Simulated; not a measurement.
# K2HgAsBr6: what the electrons do

Space group Fm-3m; the calculation finds a residual pressure of about −3 GPa at this fixed cell. It comes out metallic: the primitive cell's electron count is odd and spin wasn't tried, so the real compound may order its spins or charges. The cell comes from a database of computed structures, not from a measurement.

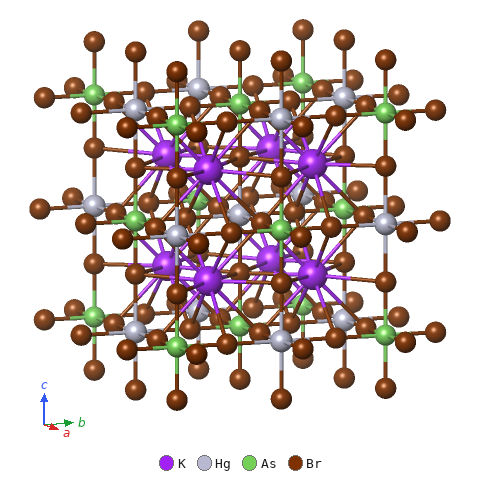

The conventional cell.

Input file:

```
crystal:
  lattice:
    - [0.0, 5.5998, 5.5998]
    - [5.5998, 0.0, 5.5998]
    - [5.5998, 5.5998, 0.0]
  atoms:
    - { symbol: K, position: [0.75, 0.75, 0.75] }
    - { symbol: K, position: [0.25, 0.25, 0.25] }
    - { symbol: Hg, position: [0.5, 0.5, 0.5] }
    - { symbol: As, position: [0.0, 0.0, 0.0] }
    - { symbol: Br, position: [0.760758, 0.239242, 0.239242] }
    - { symbol: Br, position: [0.239242, 0.239242, 0.760758] }
    - { symbol: Br, position: [0.239242, 0.760758, 0.760758] }
    - { symbol: Br, position: [0.239242, 0.760758, 0.239242] }
    - { symbol: Br, position: [0.760758, 0.239242, 0.760758] }
    - { symbol: Br, position: [0.760758, 0.760758, 0.239242] }
basis:
  ecutwfc: 420
  fft_grid_basis: typed
kpoints:
  mp_grid: { grid: [4, 4, 4] }
hamiltonian:
  xc: lda
  pseudopotentials: { kind: paw }
scf:
  occupations: { method: gaussian, width: 0.05 }
output:
  forces: true
  stress: true
  eigenvalues: true
  bader: true
  write_density: true
  volumetric_format: npy
  elf: true
```

Launched as:

```sh
dft run input.yaml --threads 2 --pin off --max-ram 4096MiB --backend cpu --events-out ev --progress --plain --runs-dir out
```

The picture shows the conventional cell (a = 11.20 Å, b = 11.20 Å, c = 11.20 Å, α = 90.00°, β = 90.00°, γ = 90.00°).

Theory: DFT LDA, scalar-relativistic, plane waves, PAW.

Core electrons are frozen (PAW), so the maps are meaningful between the atoms, not at the nuclei.

### 1. Bonding charge

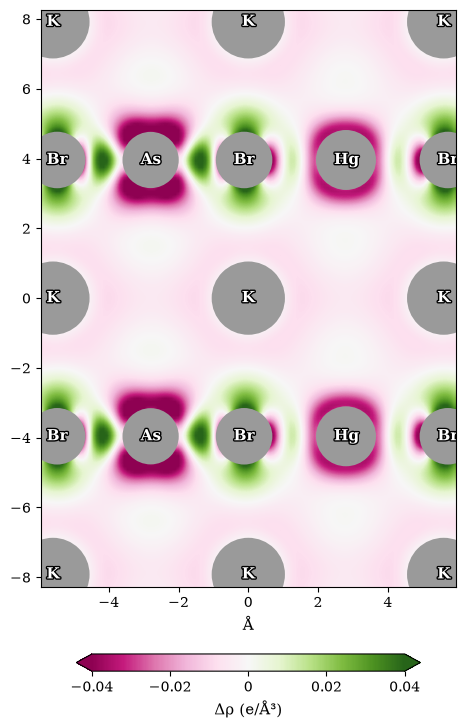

Bonding charge density, ρ(crystal) − Σ ρ(neutral atoms): a map on the (110) plane of the conventional cell, with grey discs over the atomic cores. Cores are masked to 1.0 Å (K), 0.9 Å (Hg), 0.8 Å (As) and 0.8 Å (Br).

Where does charge go when the atoms form this crystal?

As–Br (2.68 Å): Δρ is +0.04 e/Å³ at the midpoint. Br–Hg (2.92 Å): Δρ is +0.011 e/Å³ at the midpoint, so little or no bond charge builds up halfway. Over the whole cell, outside the masked cores, the largest gain, 0.04 e/Å³, lies 1.3 Å from an arsenic nucleus and 1.3 Å from a bromine one, and the largest loss, 0.05 e/Å³, lies 0.9 Å from an arsenic nucleus. The rearranged charge, half the integral of |Δρ|, is about 0.14 e an atom. Bader charges: K +0.90, Hg +0.37, As +0.84 and Br −0.50 e.

### 2. States by energy

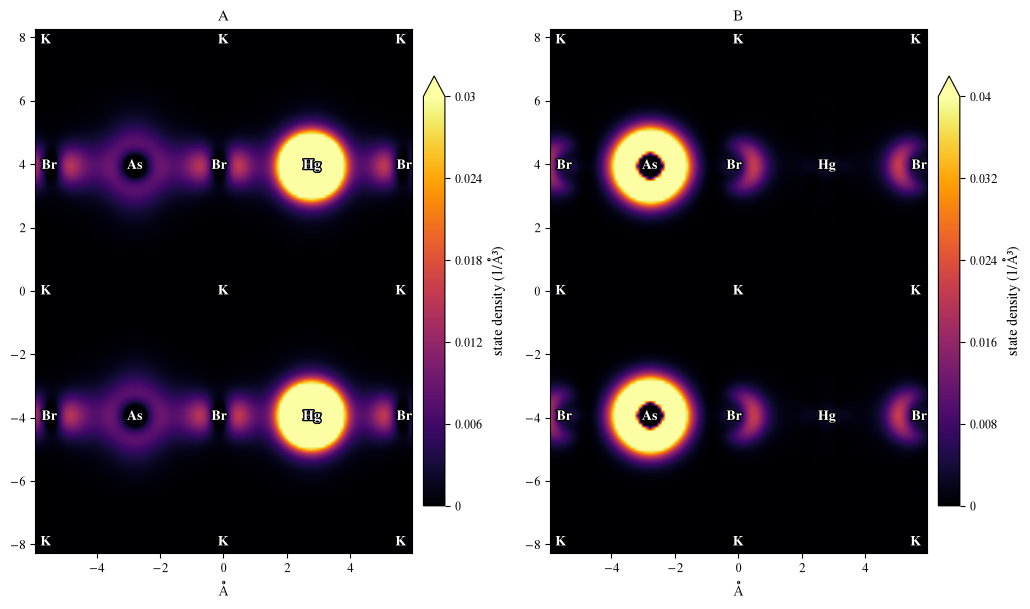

K2HgAsBr6: densities of the states in two energy windows, on the (110) plane of the conventional cell.

Match the panels to the energy ranges (zero at the Fermi level): −10.65 to −10.46 eV and −6.3 to −4.2 eV.

Panel A: −6.3 to −4.2 eV, the lower third of the occupied valence band, mainly Hg 5d (60 %), Br 4p (25 %) and As 4p (10 %).
Panel B: −10.65 to −10.46 eV, a separate group of bands, mainly As 4s (70 %), Br 4s (15 %) and Br 4p (15 %).
The characters are Löwdin shares on a minimal set of atomic orbitals.

### 3. Moving an atom

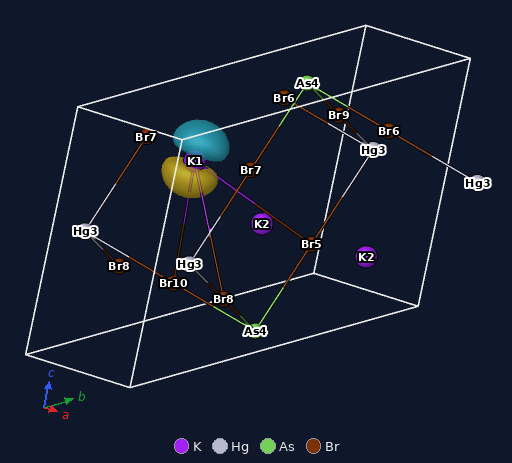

K2HgAsBr6: one atom of the 10-atom cell (and its periodic copies) was moved a little. Density after less density before, yellow at +0.2 and cyan at −0.2 e/Å³, seen slightly off an axis; cell a = 7.92 Å, b = 7.92 Å, c = 7.92 Å, α = 60.00°, β = 60.00°, γ = 60.00°. The lobes lie largely inside the PAW sphere, where the density is a smoothed one.

Find the displaced atom and its direction.

K1 moved towards the yellow lobe, downwards in the picture. In the run the shift was 0.10 Å roughly along [1 −1 −2] in the axes of the cell drawn.

What restoring force does the calculation give for this move?

The force on it changes by 0.03 eV/Å along the move, in its direction: the position is unstable to this sublattice shift.

### 4. Change of volume

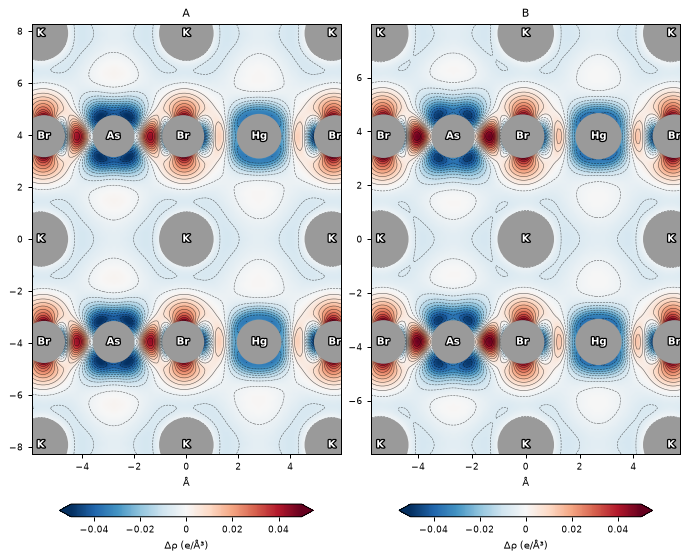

K2HgAsBr6: deformation density on the (110) plane of the conventional cell at two volumes, with the same fractional coordinates and one colour scale. Grey discs cover the cores. Panel B has 90 % of the volume of panel A.

What changes between the database cell and the scaled one?

From A to B, As–Br goes from 2.68 to 2.59 Å, and Δρ at its midpoint from +0.04 to +0.05 e/Å³. From A to B, Br–Hg goes from 2.92 to 2.82 Å, and Δρ at its midpoint from +0.011 to +0.014 e/Å³. The pressure is −2.8 GPa in A and −0.3 GPa in B. Bader charges in A: K +0.90, Hg +0.37, As +0.84 and Br −0.50 e; in B: K +0.88, Hg +0.35, As +0.85 and Br −0.49 e. The rearranged charge is 0.14 e an atom in A and 0.13 e in B.

### 5. Putting it together

Charge passes from K (Pauling electronegativity 0.82, the largest loss an atom) to Br (2.96, the largest gain), the direction that the scale predicts; the Bader charges fall short of whole formal charges, as they usually do. The two pressures give a mean stiffness −ΔP/Δln V of about 23 GPa over this range, with the atoms held at their fractional positions.

Run times: 59 s (base cell), 12 s (state densities), 2.1 min (moved atom) and 60 s (scaled cell), on 2 threads of Arm Neoverse N1, on a shared host.
